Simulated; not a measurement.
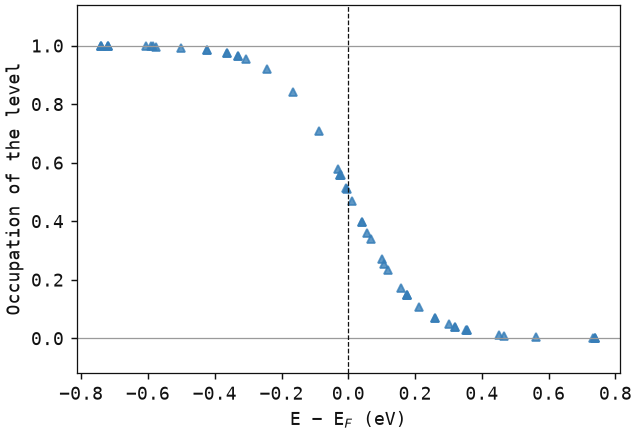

Occupations of the one-electron levels of the k mesh against their energy, from a run on Mn₃SbN, space group Pm-3m, 5 atoms in the cell, with the program.

Name the smearing function and its width.

Answer. Fermi-Dirac smearing with a width of 0.1 eV. The occupations stay between 0 and 1 and have long exponential tails; the slope at the Fermi level is 1/(4 × width).

Run time: the run behind this (5 atoms in its input) took 5.5 s of wall time on one thread of Arm Neoverse V2. The host was shared, and the program was a development build.
